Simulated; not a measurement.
# CuO: geometry relaxation (part 1 of 2)

- system: CuO (4 atoms in the cell)
- method: DFT, PBE, plane-wave PAW, default files, scalar-relativistic, spin-polarised

Its volume is 1.02 times that of the source entry. It belongs to a series of runs on one base structure; here: volume scaled by 1.02, ions relaxed. Figures and captions count atoms from 1; the log counts them from 0 in places.

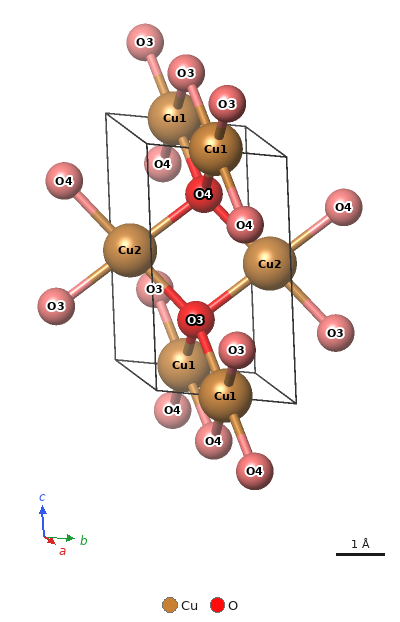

Fig. 1: The input geometry (ball-and-stick view of the cell of the calculation, seen slightly off an axis; neighbours outside the cell are drawn fainter; atoms are numbered from 1 in the order of the input).

Input:
```yaml
crystal:
  lattice:
    - [2.3618891946, -1.7255023176, 0.0]
    - [2.3618891946, 1.7255023176, 0.0]
    - [-0.8575589626, 0.0, 5.0994165695]
  atoms:
    - { symbol: Cu, position: [-0.0054451712, 0.4953048563, 0.0051472886], spin: 1.0 }
    - { symbol: Cu, position: [0.4953048563, -0.0054451712, 0.5051472886], spin: 1.0 }
    - { symbol: O, position: [0.559889976, 0.4294503389, 0.2550527114] }
    - { symbol: O, position: [0.4294503389, 0.559889976, 0.7550527114] }
magnetization:
  spin_polarized: true
kpoints:
  mp_grid: { grid: [17, 17, 9] }
scf:
  occupations: { method: fermi_dirac, width: 0.05 }
hamiltonian:
  xc: pbe
  pseudopotentials: { kind: paw }
output:
  forces: true
  stress: true
  populations: true
  efg:
    quadrupole_moments_barn: { Cu: -0.22, O: -0.02558 }
    contact_densities: true
  write_density: true
  write_potential: true
  elf: true
  volumetric_format: npy
relax:
  f_tol: 0.02
  max_steps: 60
```

Run on 1 thread of Intel Xeon (Sapphire Rapids), 64 GiB of memory available, shared host.

Command:
```bash
dft run input.yaml --threads 1 --pin off --max-ram 3072MiB --backend cpu --events-out ev --progress --plain --runs-dir out
```

What the program printed:
```
Warning: output.stress: scf.convergence.dr2_threshold = 1e-7 eV (the SCF's general default) is looser than the 4e-10 eV advised for a printed stress (1e-10 eV for each atom of the cell: 4). What an SCF threshold leaves in a stress goes as its square root, and in the free energy as the threshold itself, and one threshold admits the most on a small cell: of the crystals measured, under no hybrid functional and no lock of the moments, on runs that ended without the residual-converged pass, on stresses that held no estimate of that error, the worst erred by over 100 MPa in a component at 1e-7 eV an atom and by under 5 at 1e-10. Every solve of this run answers to scf.convergence.dr2_threshold, and the tensor of one is reported: a single SCF on the reported geometry and on this run's grids (its basis.xc_grid and basis.ecutrho_ratio typed), with scf.convergence.dr2_threshold at 4e-10 eV or tighter, prints it and tightens no other solve. Else set scf.convergence.dr2_threshold to 4e-10 eV or tighter. The threshold is an SCF's pass mark: one that does not reach it within its budget of iterations ends unconverged, or closes short of it on a stop that the run arms, and scf.convergence.dr2_threshold's page says what that costs each kind of run
Engine: dft, x86_64-unknown-linux-gnu
Pseudopotentials: kind: paw
Pseudopotential: Cu, paw, valence charge 19, recommended cutoff 420 eV (normal), Cu.paw
Pseudopotential: O, paw, valence charge 6, recommended cutoff 420 eV (normal), O.paw
Functional definition: PBE
  parameter kappa = 0.804
  parameter beta = 0.06672455060314922
  exchange = pbe_x(kappa = kappa, mu = beta*pi^2/3)
  correlation = pbe_c(beta = beta)
Crystal: 4 atoms, lattice volume = 41.565 Å³
Basis set: ecut = 420 eV, 809 PW (Γ), exchange–correlation on 40×40×72 points (8 copies of the dense FFT grid, shifted against one another)
Bands: 32, of which v1, the nominal top of the filled ones, is band 25 counted from 1 (24 counted from 0)
Symmetry: 2 space group operations
Space group: Cc (ITA 9), of the structure as read, at distance tolerance 3.5e-5 Å
Magnetic group: BNS 9.37 (UNI 44), of the structure as read, at distance tolerance 3.5e-5 Å
k-points: 693 of 2601 (time reversal used)
Non-local potential: Cu, projectors of the file, l = 0: 3, l = 1: 2, l = 2: 3, l = 3: 1
Non-local potential: O, projectors of the file, l = 0: 2, l = 1: 2, l = 2: 1
PAW form: soft (Blöchl's): semilocal exchange-correlation on the pseudo side does not see the compensation charge
PAW one-centre angular grid: Cu, 590 points (default); XC on 64 Gauss nodes
PAW one-centre angular grid: O, 110 points (default); XC on 64 Gauss nodes
Initial density: superposition of atomic densities (chi_scale 0.1, normalization cell, long waves kept (reshape's long-wave potential 0.00 eV rms))
Starting moments: Σ|m| = 2 μB on 2 of 4 sites
Initial wavefunctions: pseudopotential atomic-orbital guess
Functional: x = pbe(κ = 0.804, μ = 0.2195149727645171), c = pbe(β = 0.06672455060314922)
iter 1 solved again at ethr=6.11e-4 eV; its pass at ethr=3.10e-3 eV (dr2=3.06e-1 eV) is discarded
SCF iter   1: F=—  HF=-14381.824390 eV  |F-HF|=—  |Δ(HF+E_count)|=         —  Δρ=8.42e-2 (↑8.25e-2 ↓8.42e-2)  dr2=3.08e-1  dr2_m=2.36e0  M=0.591 μB ∫|m|=0.640 μB  β_m=0.30  ethr=6.11e-4  ⟨swp⟩=1.1  Hψ=213888  notcnv=0
preconditioner: auto → Kerker (q_TF=auto, 2.814 Å⁻¹)  [metal: Δε(μ)=0.001 eV  Ē_g=13.208 eV  σ=0.050 eV  W_gap=0.01  n_scr=20 (ndim 8)  ℏωp=33.6 eV  f_vac=0.000  D(μ)=2.11/eV (n_scr^D=20)]
spin=Collinear: Kerker preconditioning applied to the charge; magnetization (m = ρ↑ − ρ↓) channel mixes plain (no charge-response kernel on spin).
SCF iter   2: F=—  HF=-14382.061649 eV  |F-HF|=—  |Δ(HF+E_count)|=   2.37e-1  Δρ=6.68e-2 (↑6.68e-2 ↓5.32e-2)  dr2=1.83e-1  dr2_m=1.22e0  M=0.579 μB ∫|m|=0.626 μB  β_m=0.30  ethr=6.11e-4  ⟨swp⟩=2.3  Hψ=60490  notcnv=0  defer=1
SCF iter   3: F=—  HF=-14382.212210 eV  |F-HF|=—  |Δ(HF+E_count)|=   1.51e-1  Δρ=5.07e-2 (↑5.07e-2 ↓3.96e-2)  dr2=1.08e-1  dr2_m=6.93e-1  M=0.533 μB ∫|m|=0.575 μB  β_m=0.30  ethr=3.66e-4  ⟨swp⟩=2.0  Hψ=61514  notcnv=0  defer=1736
SCF iter   4: F=—  HF=-14382.346991 eV  |F-HF|=—  |Δ(HF+E_count)|=   1.35e-1  Δρ=3.57e-2 (↑3.57e-2 ↓2.71e-2)  dr2=3.33e-2  dr2_m=3.74e-1  M=0.510 μB ∫|m|=0.551 μB  β_m=0.30  ethr=2.16e-4  ⟨swp⟩=2.1  Hψ=69877  notcnv=0  defer=2120
SCF iter   5: F=—  HF=-14382.361645 eV  |F-HF|=—  |Δ(HF+E_count)|=   1.47e-2  Δρ=2.63e-2 (↑2.63e-2 ↓2.37e-2)  dr2=5.04e-3  dr2_m=2.37e-1  M=0.459 μB ∫|m|=0.497 μB  β_m=0.30  ethr=6.65e-5  ⟨swp⟩=1.5  Hψ=52849  notcnv=0  defer=2309
SCF iter   6: F=—  HF=-14382.375114 eV  |F-HF|=—  |Δ(HF+E_count)|=   1.35e-2  Δρ=2.02e-2 (↑1.97e-2 ↓2.02e-2)  dr2=1.32e-4  dr2_m=1.52e-1  M=0.415 μB ∫|m|=0.451 μB  β_m=0.30  ethr=1.01e-5  ⟨swp⟩=2.0  Hψ=83090  notcnv=0  defer=2314
SCF iter   7: F=—  HF=-14382.384450 eV  |F-HF|=—  |Δ(HF+E_count)|=   9.34e-3  Δρ=1.74e-2 (↑1.49e-2 ↓1.74e-2)  dr2=1.83e-3  dr2_m=9.93e-2  M=0.377 μB ∫|m|=0.410 μB  β_m=0.30  ethr=2.64e-7  ⟨swp⟩=2.0  Hψ=70354  notcnv=0  defer=2314
SCF iter   8: F=—  HF=-14382.389953 eV  |F-HF|=—  |Δ(HF+E_count)|=   5.50e-3  Δρ=1.42e-2 (↑1.19e-2 ↓1.42e-2)  dr2=1.57e-3  dr2_m=6.49e-2  M=0.345 μB ∫|m|=0.375 μB  β_m=0.30  ethr=2.64e-7  ⟨swp⟩=2.0  Hψ=73335  notcnv=0  defer=2314
SCF iter   9: F=—  HF=-14382.393747 eV  |F-HF|=—  |Δ(HF+E_count)|=   3.79e-3  Δρ=1.16e-2 (↑9.73e-3 ↓1.16e-2)  dr2=9.97e-4  dr2_m=4.33e-2  M=0.316 μB ∫|m|=0.345 μB  β_m=0.30  ethr=2.64e-7  ⟨swp⟩=2.0  Hψ=68016  notcnv=0  defer=2315
SCF iter  10: F=—  HF=-14382.396462 eV  |F-HF|=—  |Δ(HF+E_count)|=   2.72e-3  Δρ=9.10e-3 (↑9.10e-3 ↓8.33e-3)  dr2=8.90e-4  dr2_m=2.87e-2  M=0.293 μB ∫|m|=0.319 μB  β_m=0.30  ethr=2.64e-7  ⟨swp⟩=2.0  Hψ=70312  notcnv=0  defer=2315
Mixer restart at iter 10: flushing history
spin-set hold released at iteration 10 (site moments contracting): the magnetisation degrees of freedom join the quasi-Newton model from the next iteration; the mixer history was flushed
SCF iter  11: F=—  HF=-14382.398227 eV  |F-HF|=—  |Δ(HF+E_count)|=   1.77e-3  Δρ=7.72e-3 (↑7.12e-3 ↓7.72e-3)  dr2=1.28e-4  dr2_m=2.10e-2  M=0.268 μB ∫|m|=0.292 μB  β_m=0.47  ethr=2.64e-7  ⟨swp⟩=2.0  Hψ=71572  notcnv=0  defer=2315
SCF iter  12: F=—  HF=-14382.406362 eV  |F-HF|=—  |Δ(HF+E_count)|=   8.13e-3  Δρ=6.42e-3 (↑6.42e-3 ↓2.35e-3)  dr2=1.20e-2  dr2_m=4.37e-3  M=0.179 μB ∫|m|=0.196 μB  β_m=0.49  ethr=2.56e-7  ⟨swp⟩=3.1  Hψ=97973  notcnv=0  defer=2315
SCF iter  13: F=—  HF=-14382.405294 eV  |F-HF|=—  |Δ(HF+E_count)|=   1.07e-3  Δρ=1.31e-3 (↑1.21e-3 ↓1.31e-3)  dr2=6.83e-5  dr2_m=5.87e-4  M=0.101 μB ∫|m|=0.112 μB  β_m=0.75  ethr=2.56e-7  ⟨swp⟩=3.0  Hψ=96404  notcnv=0  defer=2317
SCF iter  14: F=—  HF=-14382.406052 eV  |F-HF|=—  |Δ(HF+E_count)|=   7.58e-4  Δρ=1.04e-3 (↑1.04e-3 ↓7.35e-4)  dr2=4.16e-5  dr2_m=2.87e-4  M=0.061 μB ∫|m|=0.068 μB  β_m=0.87  ethr=1.37e-7  ⟨swp⟩=2.0  Hψ=82093  notcnv=0  defer=2335
SCF iter  15: F=—  HF=-14382.406445 eV  |F-HF|=—  |Δ(HF+E_count)|=   3.93e-4  Δρ=2.35e-4 (↑5.85e-5 ↓2.35e-4)  dr2=2.51e-5  dr2_m=3.85e-6  M=-0.000 μB ∫|m|=0.002 μB  β_m=0.87  ethr=8.32e-8  ⟨swp⟩=2.1  Hψ=78236  notcnv=0  defer=2335
SCF iter  16: F=—  HF=-14382.406443 eV  |F-HF|=—  |Δ(HF+E_count)|=   2.13e-6  Δρ=7.94e-5 (↑6.21e-5 ↓7.94e-5)  dr2=3.32e-6  dr2_m=8.87e-7  M=-0.002 μB ∫|m|=0.002 μB  β_m=0.82  ethr=2.00e-8  ⟨swp⟩=6.0  Hψ=288847  notcnv=0
SCF iter  17: F=—  HF=-14382.406443 eV  |F-HF|=—  |Δ(HF+E_count)|=   5.20e-8  Δρ=4.99e-5 (↑4.99e-5 ↓3.13e-5)  dr2=1.52e-6  dr2_m=5.63e-8  M=-0.000 μB ∫|m|=0.000 μB  β_m=0.91  ethr=6.65e-9  ⟨swp⟩=8.0  Hψ=320432  notcnv=0
SCF iter  18: F=-14382.406443 eV  HF=-14382.406443 eV  |F-HF|=6.39e-9  |Δ(HF+E_count)|=   2.34e-8  Δρ=5.14e-6 (↑3.48e-6 ↓5.14e-6)  dr2=1.65e-8  dr2_m=2.33e-9  M=0.000 μB ∫|m|=0.000 μB  ethr=3.05e-9  ⟨swp⟩=7.4  Hψ=248440  notcnv=0
WARN: the starting moments were not kept: the SCF closed with an absolute magnetisation of 8.7e-5 μB, where they sum to 2 μB in size (2 sites). That is at most 0.1 of that sum. Measured as dr2_m measures the in/out step, that magnetisation stands 3.9e-9 eV from none, at or under the dr2_threshold of 1.0e-5 eV: it is no larger than a step whose dr2_m would equal this threshold. The system may hold no moment; this SCF shows only that its start led to no more than that. To try another start: raise the starting moments (crystal.atoms[].spin, magnetization.per_species, magnetization.initial_magnetization, or on a non-collinear deck that types none of these the spinor_matrix: blocks that start its atoms; where the total moment is fixed, keep their sum and leave initial_magnetization as it is; typed ones take the place of any that the run laid by itself, positive ones on a crystal's lanthanoids without a Hubbard term where scf.initial_density.shell_occupations: [] is typed) or, if the notice of its spin-set hold's release reads "site moments contracting" or "site moments show no strong build", lengthen the hold (scf.mixing.spin_hold: { on: { confirm: 4 } }). Each may lead to a state that holds a moment. A second SCF, from the converged charge density, with the starting moments and any scf.initial_density.shell_occupations laid on it anew, would have followed, and was not run: the deck does not ask for one (magnetization.retry_lost_moments is false, the default). To let it run, set magnetization.retry_lost_moments: true and run the deck again, where that key's refused combinations let it; where memory then withholds it, that run's warning says so.
SCF 1 converged in 18 iterations: F = -14382.406443 eV  dr2 = 1.65e-8
  greatest PAW one-centre occupation: 1.000 electrons in one spin orbital (limit 2), on the Cu atom at site 1 (counted from 0), in its partial waves of l = 0
relax step   1: F+E_penalty+E_count = -14382.40644291 eV  Δ(F+E_penalty+E_count) = +0.000e0 eV  max|allowed force component| = 7.023e-2 eV/Å  Δτ_max = 0.0000 Å  (18 SCF iters, dr2 threshold 1.00e-5 eV, accepted)
Initial density: handed on by an earlier stage of this run
Starting moments: Σ|m| = 2 μB on 2 of 4 sites; this step starts from the density that it was given
Initial wavefunctions: those handed on with the density
iter 1 solved again at ethr=4.42e-8 eV; its pass at ethr=3.10e-3 eV (dr2=2.21e-5 eV) is discarded
SCF iter   1: F=—  HF=-14382.406775 eV  |F-HF|=—  |Δ(HF+E_count)|=         —  Δρ=3.05e-4 (↑3.05e-4 ↓2.31e-4)  dr2=2.27e-5  dr2_m=1.11e-5  M=0.000 μB ∫|m|=0.000 μB  β_m=0.30  ethr=4.42e-8  ⟨swp⟩=2.0  Hψ=132425  notcnv=0  defer=2338
preconditioner: auto → Kerker (q_TF=auto, 2.814 Å⁻¹)  [metal: Δε(μ)=0.002 eV  Ē_g=13.078 eV  σ=0.050 eV  W_gap=0.01  n_scr=20 (ndim 8)  ℏωp=33.6 eV  f_vac=0.001  D(μ)=2.21/eV (n_scr^D=20)]
spin=Collinear: Kerker preconditioning applied to the charge; magnetization (m = ρ↑ − ρ↓) channel mixes plain (no charge-response kernel on spin).
SCF iter   2: F=—  HF=-14382.406774 eV  |F-HF|=—  |Δ(HF+E_count)|=   5.87e-7  Δρ=2.04e-4 (↑2.04e-4 ↓1.48e-4)  dr2=6.87e-6  dr2_m=5.43e-6  M=0.000 μB ∫|m|=0.000 μB  β_m=0.51  ethr=4.42e-8  ⟨swp⟩=1.0  Hψ=42014  notcnv=0  defer=2338
SCF iter   3: F=—  HF=-14382.406776 eV  |F-HF|=—  |Δ(HF+E_count)|=   2.18e-6  Δρ=8.82e-5 (↑8.82e-5 ↓7.72e-5)  dr2=4.60e-6  dr2_m=4.37e-7  M=0.000 μB ∫|m|=0.000 μB  β_m=0.45  ethr=1.37e-8  ⟨swp⟩=2.0  Hψ=62406  notcnv=0  defer=2338
SCF iter   4: F=—  HF=-14382.406775 eV  |F-HF|=—  |Δ(HF+E_count)|=   6.51e-7  Δρ=1.55e-5 (↑1.55e-5 ↓1.31e-5)  dr2=1.66e-7  dr2_m=1.06e-8  M=0.000 μB ∫|m|=0.000 μB  β_m=0.56  ethr=9.20e-9  ⟨swp⟩=2.1  Hψ=56654  notcnv=0  defer=2338
iter 5 did not close the SCF: its close was put off for a magnetic moment that had not settled (scf_convergence_deferred on its scf_iter line)
SCF iter   5: F=-14382.406776 eV  HF=-14382.406776 eV  |F-HF|=2.42e-9  |Δ(HF+E_count)|=   4.93e-8  Δρ=4.87e-6 (↑4.74e-6 ↓4.87e-6)  dr2=3.33e-8  dr2_m=2.63e-10  M=0.000 μB ∫|m|=0.000 μB  β_m=0.78  ethr=2.00e-10  ⟨swp⟩=6.6  Hψ=230806  notcnv=0
iter 6 did not close the SCF: its close was put off for a magnetic moment that had not settled (scf_convergence_deferred on its scf_iter line)
SCF iter   6: F=-14382.406776 eV  HF=-14382.406776 eV  |F-HF|=1.03e-9  |Δ(HF+E_count)|=   7.32e-9  Δρ=1.61e-6 (↑1.31e-6 ↓1.61e-6)  dr2=3.27e-9  dr2_m=5.59e-11  M=0.000 μB ∫|m|=0.000 μB  β_m=0.85  ethr=6.65e-11  ⟨swp⟩=4.9  Hψ=233587  notcnv=0
SCF iter   7: F=-14382.406776 eV  HF=-14382.406776 eV  |F-HF|=9.46e-11  |Δ(HF+E_count)|=  3.07e-10  Δρ=8.74e-7 (↑8.74e-7 ↓5.73e-7)  dr2=4.60e-10  dr2_m=2.12e-11  M=0.000 μB ∫|m|=0.000 μB  ethr=6.53e-12  ⟨swp⟩=4.0  Hψ=214132  notcnv=0
the starting moments were not kept: the SCF closed with an absolute magnetisation of 1.3e-5 μB, where they sum to 2 μB in size (2 sites). That is at most 0.1 of that sum. Measured as dr2_m measures the in/out step, that magnetisation stands 1.4e-10 eV from none, at or under the dr2_threshold of 1.0e-7 eV: it is no larger than a step whose dr2_m would equal this threshold.
SCF 2 converged in 7 iterations: F = -14382.406776 eV  dr2 = 4.60e-10
relax step   2: F+E_penalty+E_count = -14382.40677552 eV  Δ(F+E_penalty+E_count) = -3.326e-4 eV  max|allowed force component| = 5.733e-2 eV/Å  Δτ_max = 0.0026 Å  (7 SCF iters, accepted)
SCF iter   1: F=—  HF=-14382.407477 eV  |F-HF|=—  |Δ(HF+E_count)|=         —  Δρ=1.02e-3 (↑1.02e-3 ↓9.03e-4)  dr2=4.19e-4  dr2_m=5.79e-5  M=0.000 μB ∫|m|=0.000 μB  β_m=0.30  ethr=8.52e-6  ⟨swp⟩=2.2  Hψ=97581  notcnv=0  defer=2346
preconditioner: auto → Kerker (q_TF=auto, 2.814 Å⁻¹)  [metal: Δε(μ)=0.002 eV  Ē_g=13.091 eV  σ=0.050 eV  W_gap=0.01  n_scr=20 (ndim 8)  ℏωp=33.6 eV  f_vac=0.001  D(μ)=2.20/eV (n_scr^D=20)]
spin=Collinear: Kerker preconditioning applied to the charge; magnetization (m = ρ↑ − ρ↓) channel mixes plain (no charge-response kernel on spin).
SCF iter   2: F=—  HF=-14382.407429 eV  |F-HF|=—  |Δ(HF+E_count)|=   4.78e-5  Δρ=6.51e-4 (↑6.51e-4 ↓5.61e-4)  dr2=1.21e-4  dr2_m=2.84e-5  M=0.000 μB ∫|m|=0.000 μB  β_m=0.46  ethr=8.39e-7  ⟨swp⟩=1.0  Hψ=55440  notcnv=0  defer=2346
SCF iter   3: F=—  HF=-14382.407428 eV  |F-HF|=—  |Δ(HF+E_count)|=   1.53e-6  Δρ=3.12e-4 (↑3.12e-4 ↓2.85e-4)  dr2=5.31e-5  dr2_m=3.84e-6  M=0.000 μB ∫|m|=0.000 μB  β_m=0.44  ethr=2.42e-7  ⟨swp⟩=2.0  Hψ=59913  notcnv=0  defer=2346
SCF iter   4: F=—  HF=-14382.407422 eV  |F-HF|=—  |Δ(HF+E_count)|=   5.42e-6  Δρ=6.36e-5 (↑6.36e-5 ↓5.88e-5)  dr2=3.11e-6  dr2_m=1.05e-7  M=0.000 μB ∫|m|=0.000 μB  β_m=0.56  ethr=1.06e-7  ⟨swp⟩=2.1  Hψ=56324  notcnv=0  defer=2346
SCF iter   5: F=—  HF=-14382.407423 eV  |F-HF|=—  |Δ(HF+E_count)|=   1.08e-6  Δρ=2.22e-5 (↑2.21e-5 ↓2.22e-5)  dr2=7.46e-7  dr2_m=8.15e-10  M=0.000 μB ∫|m|=0.000 μB  β_m=0.78  ethr=6.22e-9  ⟨swp⟩=1.9  Hψ=64400  notcnv=0  defer=2346
iter 6 did not close the SCF: its close was put off for a magnetic moment that had not settled (scf_convergence_deferred on its scf_iter line)
SCF iter   6: F=-14382.407424 eV  HF=-14382.407424 eV  |F-HF|=1.49e-8  |Δ(HF+E_count)|=   1.27e-7  Δρ=6.44e-6 (↑6.44e-6 ↓6.37e-6)  dr2=6.67e-8  dr2_m=2.30e-10  M=0.000 μB ∫|m|=0.000 μB  β_m=0.82  ethr=2.00e-10  ⟨swp⟩=5.9  Hψ=261278  notcnv=0
SCF iter   7: F=-14382.407424 eV  HF=-14382.407424 eV  |F-HF|=4.36e-9  |Δ(HF+E_count)|=   8.06e-9  Δρ=3.80e-6 (↑3.80e-6 ↓3.72e-6)  dr2=1.38e-8  dr2_m=1.07e-11  M=0.000 μB ∫|m|=0.000 μB  ethr=1.33e-10  ⟨swp⟩=5.0  Hψ=233186  notcnv=0
the starting moments were not kept: the SCF closed with an absolute magnetisation of 3.9e-6 μB, where they sum to 2 μB in size (2 sites). That is at most 0.1 of that sum. Measured as dr2_m measures the in/out step, that magnetisation stands 6.5e-12 eV from none, at or under the dr2_threshold of 1.0e-7 eV: it is no larger than a step whose dr2_m would equal this threshold.
SCF 3 converged in 7 iterations: F = -14382.407424 eV  dr2 = 1.38e-8
relax step   3: F+E_penalty+E_count = -14382.40742361 eV  Δ(F+E_penalty+E_count) = -6.481e-4 eV  max|allowed force component| = 3.966e-3 eV/Å  Δτ_max = 0.0113 Å  (7 SCF iters, accepted)
```

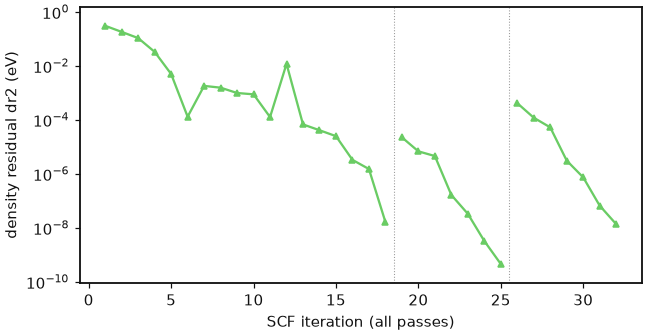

Fig. 2: Convergence of the self-consistent field: density residual dr2 against the SCF iteration. The dotted lines part the SCF passes of the relaxation: geometry steps, rejected trials and re-solves on a re-selected basis. The passes take 18, 7 and 7 iterations.

Timing: the run behind this (4 atoms in its input) took 8 min on one thread of Intel Xeon Platinum 8488C (Sapphire Rapids). The machine was shared, so the time is rough. The program was a development build.
